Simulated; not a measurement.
# SiB2H6: single points with varied inputs, part 2 of 2

Gaussian basis; the settings change from run to run.

### 7 wPBEh/cc-pVDZ

Options: multiplicity 3, coordinates scaled by 1.12, relativity set to scalar.

Input file in.yaml:

```yaml
crystal:
  periodic: [false, false, false]
  atoms:
    - {symbol: B, position_ang: [-1.370312, 1.070928, -0.839959]}
    - {symbol: B, position_ang: [0.366824, 0.636841, -0.649535]}
    - {symbol: Si, position_ang: [0.831753, -1.011347, 0.838493]}
    - {symbol: H, position_ang: [-2.172455, 0.420813, -1.701880]}
    - {symbol: H, position_ang: [-1.966378, 1.975975, -0.043365]}
    - {symbol: H, position_ang: [1.434325, 1.157527, -1.270904]}
    - {symbol: H, position_ang: [1.618994, -2.246032, 0.037448]}
    - {symbol: H, position_ang: [1.855536, -0.399261, 2.006075]}
    - {symbol: H, position_ang: [-0.499169, -1.657298, 1.604364]}
basis:
  gaussian: {orbitals: cc-pVDZ}
magnetization: {spin_polarized: true, initial_magnetization: 2}
hamiltonian: {xc: {name: wPBEh}, pseudopotentials: {relativity: scalar}}
```

Command:

```sh
$ dft run in.yaml --threads 2 --pin off --events-out ev --progress --plain --max-ram 4352MiB
```

Standard output (excerpt; [...] marks lines left out):

```text
Functional definition: wPBEh
  name "wPBEh"
  cite "Heyd, Scuseria & Ernzerhof, J. Chem. Phys. 118, 8207 (2003) doi:10.1063/1.1564060"
  cite "Krukau, Vydrov, Izmaylov & Scuseria, J. Chem. Phys. 125, 224106 (2006) doi:10.1063/1.2404663"
  cite "Heyd & Scuseria, J. Chem. Phys. 120, 7274 (2004) doi:10.1063/1.1668634"
  cite "Ernzerhof & Perdew, J. Chem. Phys. 109, 3313 (1998) doi:10.1063/1.476928"
  cite "Perdew, Burke & Ernzerhof, Phys. Rev. Lett. 77, 3865 (1996) doi:10.1103/PhysRevLett.77.3865"
  parent pbe
[...]
707 factors; integrals over basis functions are off by at most 1.1e-3 eV
82 factors; integrals over basis functions are off by at most 9.0e-7 eV
[...]
mean field -9331.39386027 eV, -342.9223993191 hartree, gradient 9.8e-6 eV, S^2 2.014031; 3 other end points of the search recorded, 0 dependent functions left out
reference -9331.39390264 eV, -342.9224008761 hartree; 16, 14 occupied and 60, 62 virtual orbitals, 707 factors
Total energy: -9331.39390264 eV, -342.9224008761 hartree
Relativity: scalar
```

It took 2 s on 2 threads of INTEL XEON PLATINUM 8581C at 2.10GHz, shared host.

⟨S²⟩ 2.014.

### 8 wB97/x2c-TZVPPall

This run has a point charge of 0.50 e beside it, relativity set to none, the search for lower states set to off.

Input file in.yaml:

```yaml
crystal:
  periodic: [false, false, false]
  atoms:
    - {symbol: B, position_ang: [-1.223492, 0.956186, -0.749963]}
    - {symbol: B, position_ang: [0.327521, 0.568608, -0.579942]}
    - {symbol: Si, position_ang: [0.742637, -0.902988, 0.748655]}
    - {symbol: H, position_ang: [-1.939692, 0.375726, -1.519536]}
    - {symbol: H, position_ang: [-1.755695, 1.764263, -0.038719]}
    - {symbol: H, position_ang: [1.280647, 1.033506, -1.134736]}
    - {symbol: H, position_ang: [1.445531, -2.005386, 0.033436]}
    - {symbol: H, position_ang: [1.656729, -0.356483, 1.791138]}
    - {symbol: H, position_ang: [-0.445686, -1.479731, 1.432468]}
basis:
  gaussian: {orbitals: x2c-TZVPPall, point_charges: [{charge: 0.50, position_ang: [5.502, 0.737, 0.773]}]}
hamiltonian: {xc: {name: wB97}, pseudopotentials: {relativity: none}}
scf: {lower_state_search: off}
output: {forces: true}
```

Same command.

Standard output (excerpt; [...] marks lines left out):

```text
Functional definition: wB97
  name "wB97"
  cite "Chai & Head-Gordon, J. Chem. Phys. 128, 084106 (2008) doi:10.1063/1.2834918"
  cite "Becke, J. Chem. Phys. 107, 8554 (1997) doi:10.1063/1.475007"
[...]
  # The coefficients of nought are those of the uniform gas.
[...]
      + integral(e_c_pw_opposite_spin*poly(b97_u_opposite, 1, cos1, cos2, cos3, cos4))
[...]
996 factors; their error is unknown
381 factors; integrals over basis functions are off by at most 2.9e-5 eV
[...]
mean field -9323.94878048 eV, -342.6487976832 hartree, gradient 4.4e-6 eV, S^2 0.000000; 0 other end points of the search recorded, 0 dependent functions left out
[...]
reference -9323.94876743 eV, -342.6487972037 hartree; 15, 15 occupied and 173, 173 virtual orbitals, 996 factors
WARN: the results are in doubt because the basis set is contracted for relativity, which is off
Total energy: -9323.94876743 eV, -342.6487972037 hartree
Atom 0 at    -1.223492     0.956186    -0.749963 Å, force    -0.491633     0.152819    -0.100503 eV/Å
Atom 1 at     0.327521     0.568608    -0.579942 Å, force     0.421106    -0.174813     0.115834 eV/Å
Atom 2 at     0.742637    -0.902988     0.748655 Å, force    -0.106126    -0.138433     0.020286 eV/Å
Atom 3 at    -1.939692     0.375726    -1.519536 Å, force     0.048073     0.010108     0.020999 eV/Å
Atom 4 at    -1.755695     1.764263    -0.038719 Å, force     0.043620    -0.017738    -0.013422 eV/Å
Atom 5 at     1.280647     1.033506    -1.134736 Å, force    -0.028621     0.066748    -0.044131 eV/Å
Atom 6 at     1.445531    -2.005386     0.033436 Å, force     0.004253     0.069248     0.054635 eV/Å
Atom 7 at     1.656729    -0.356483     1.791138 Å, force     0.020331    -0.017223    -0.026588 eV/Å
Atom 8 at    -0.445686    -1.479731     1.432468 Å, force     0.102684     0.057150    -0.031575 eV/Å
Dipole moment:    -0.119292     0.042324    -0.079128 e Å
In doubt: the basis set is contracted for relativity, which is off
Checks for a lower state left out: stability, starts, cluster_reference, orbital_swaps, neighbouring_geometries, increment
```

Run time: 2.8 s. Hardware: 2 threads of INTEL XEON PLATINUM 8581C at 2.10GHz, shared host.

Largest force 0.525 eV/Å, dipole 0.72 D. The log holds a warning on this run.

### 9 B97M-V/pcseg-2

Options: relativity set to scalar.

in.yaml, as its differences from that of step 8:

```diff
@@ -13,5 +13,4 @@
 basis:
-  gaussian: {orbitals: x2c-TZVPPall, point_charges: [{charge: 0.50, position_ang: [5.502, 0.737, 0.773]}]}
-hamiltonian: {xc: {name: wB97}, pseudopotentials: {relativity: none}}
-scf: {lower_state_search: off}
+  gaussian: {orbitals: pcseg-2}
+hamiltonian: {xc: {name: B97M-V}, pseudopotentials: {relativity: scalar}}
 output: {forces: true}
```

The command is unchanged.

Standard output (excerpt; [...] marks lines left out):

```text
Functional definition: B97M-V
  name "B97M-V"
  cite "Mardirossian & Head-Gordon, J. Chem. Phys. 142, 074111 (2015) doi:10.1063/1.4907719"
  cite "Becke, J. Chem. Phys. 107, 8554 (1997) doi:10.1063/1.475007"
  cite "Vydrov & Van Voorhis, J. Chem. Phys. 133, 244103 (2010) doi:10.1063/1.3521275"
  # Of w^i u^j: cxij and so on, Table III.
[...]
  gx(w, u) = cx00 + cx01*u + cx02*u^2 + (cx10 + cx11*u)*w
  gss(w, u) = css00 + css02*u^2 + css10*w + (css32*w^3 + css42*w^4)*u^2
  gos(w, u) = cos00 + cos01*u + cos03*u^3 + cos10*w + cos32*w^3*u^2
[...]
      + integral(e_c_pw_mod_opposite_spin*gos(b97_w_opposite, b97_u_opposite)) + vv10(b, c)
926 factors; their error is unknown
[...]
mean field -9340.63650881 eV, -343.2620603878 hartree, gradient 6.5e-5 eV, S^2 0.000000; 0 other end points of the search recorded, 0 dependent functions left out
[...]
Total energy: -9340.63659942 eV, -343.2620637180 hartree
Relativity: scalar
Atom 0 at    -1.223492     0.956186    -0.749963 Å, force     0.129320    -0.035441     0.017238 eV/Å
Atom 1 at     0.327521     0.568608    -0.579942 Å, force    -0.105492     0.031567    -0.016527 eV/Å
Atom 2 at     0.742637    -0.902988     0.748655 Å, force    -0.000450     0.021638    -0.020388 eV/Å
Atom 3 at    -1.939692     0.375726    -1.519536 Å, force     0.053565     0.075403     0.088830 eV/Å
Atom 4 at    -1.755695     1.764263    -0.038719 Å, force     0.031960    -0.089590    -0.086541 eV/Å
Atom 5 at     1.280647     1.033506    -1.134736 Å, force    -0.101456    -0.063398     0.072213 eV/Å
Atom 6 at     1.445531    -2.005386     0.033436 Å, force    -0.050069     0.070602     0.062411 eV/Å
Atom 7 at     1.656729    -0.356483     1.791138 Å, force    -0.065498    -0.050881    -0.066924 eV/Å
Atom 8 at    -0.445686    -1.479731     1.432468 Å, force     0.108119     0.040099    -0.050311 eV/Å
Dipole moment:     0.032219     0.053725    -0.054591 e Å
```

It took 4.6 s on 2 threads of INTEL XEON PLATINUM 8581C at 2.10GHz, shared host.

Largest force 0.140 eV/Å, dipole 0.40 D.

### 10 wB97X/aug-cc-pVTZ

Options: atoms shaken by 0.08 Å, high accuracy, the search for lower states set to full.

Input file in.yaml:

```yaml
crystal:
  periodic: [false, false, false]
  atoms:
    - {symbol: B, position_ang: [-1.256815, 1.006801, -0.699645]}
    - {symbol: B, position_ang: [0.393761, 0.627026, -0.520250]}
    - {symbol: Si, position_ang: [0.825998, -0.846670, 0.666039]}
    - {symbol: H, position_ang: [-1.974127, 0.521989, -1.415763]}
    - {symbol: H, position_ang: [-1.674813, 1.890758, -0.072773]}
    - {symbol: H, position_ang: [1.248054, 0.943382, -1.230322]}
    - {symbol: H, position_ang: [1.653049, -2.025280, 0.049726]}
    - {symbol: H, position_ang: [1.719234, -0.446464, 1.801622]}
    - {symbol: H, position_ang: [-0.302366, -1.477743, 1.429498]}
basis:
  gaussian: {orbitals: aug-cc-pVTZ}
hamiltonian: {xc: {name: wB97X}}
accuracy: high
scf: {lower_state_search: full}
```

Launched as before.

Standard output (excerpt; [...] marks lines left out):

```text
Functional definition: wB97X
  name "wB97X"
  cite "Chai & Head-Gordon, J. Chem. Phys. 128, 084106 (2008) doi:10.1063/1.2834918"
  cite "Becke, J. Chem. Phys. 107, 8554 (1997) doi:10.1063/1.475007"
[...]
  # The coefficients of nought are those of the uniform gas.
[...]
      + exact_x_lr(omega)
[...]
      + integral(e_c_pw_opposite_spin*poly(b97_u_opposite, 1, cos1, cos2, cos3, cos4))
4204 factors; integrals over basis functions are off by at most 3.3e-9 eV
759 factors; integrals over basis functions are off by at most 2.2e-9 eV
[...]
mean field -9325.85721687 eV, -342.7189314269 hartree, gradient 5.0e-8 eV, S^2 0.000000; 0 other end points of the search recorded, 0 dependent functions left out
reference -9325.85720845 eV, -342.7189311174 hartree; 15, 15 occupied and 265, 265 virtual orbitals, 4204 factors
Total energy: -9325.85720845 eV, -342.7189311174 hartree
```

It took 38 s on 2 threads of INTEL XEON PLATINUM 8581C at 2.10GHz, shared host; peak memory 2.8 GiB.

### 11 The runs in one table

| level | charge | multiplicity | geometry | functions | energy (eV) | time |
| --- | --- | --- | --- | --- | --- | --- |
| HSE06/6-31G* | 0 | 1 | shaken | 61 | -9317.849 | 1.5 s |
| BLYP/ANO-RCC-VTZP | 0 | 1 | relaxed | 178 | -9342.994 | 2.1 s |
| SPW92/cc-pVTZ-DK | 0 | 3 | scaled | 178 | -9285.824 | 4.7 s |
| r2SCAN0/cc-pVTZ-DK | 1 | 2 | shaken | 178 | -9327.540 | 5.5 s |
| rPW86-PBE/x2c-TZVPPall | 0 | 1 | relaxed | 188 | -9356.141 | 2.4 s |
| wPBEh/cc-pVDZ | 0 | 3 | scaled | 76 | -9331.394 | 2 s |
| wB97/x2c-TZVPPall | 0 | 1 | relaxed, point charge | 188 | -9323.949 | 2.8 s |
| B97M-V/pcseg-2 | 0 | 1 | relaxed | 178 | -9340.637 | 4.6 s |
| wB97X/aug-cc-pVTZ | 0 | 1 | shaken | 280 | -9325.857 | 38 s |

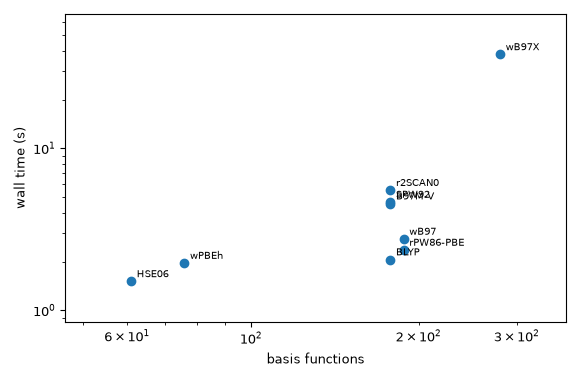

Wall time against the number of basis functions (shared host).

### 12 Results

The summary covers parts 1 to 2.

| quantity | value |
| --- | --- |
| runs | 9 |
| quickest | HSE06/6-31G*, 1.5 s |
| slowest | wB97X/aug-cc-pVTZ, 38 s |
| spread of total energies, same state and geometry | 15.5 eV |
| dipole, same state and geometry | 0.29 to 0.40 D |

What this shows: Run time spans a factor of 25, from HSE06/6-31G* to wB97X/aug-cc-pVTZ. The jobs differ in tasks and options as well as level. Total energies at one charge and spin differ by 16 eV between levels, so only differences within one level mean anything. At the PBE0-D4/def2-TZVP geometry and in the same state, runs without warnings or point charges leave forces up to 0.24 eV/Å (rPW86-PBE/x2c-TZVPPall).

Hardware used for the timed runs behind this: 2 threads of Intel Xeon Platinum 8581C. The machines were shared, and the program was a development build.
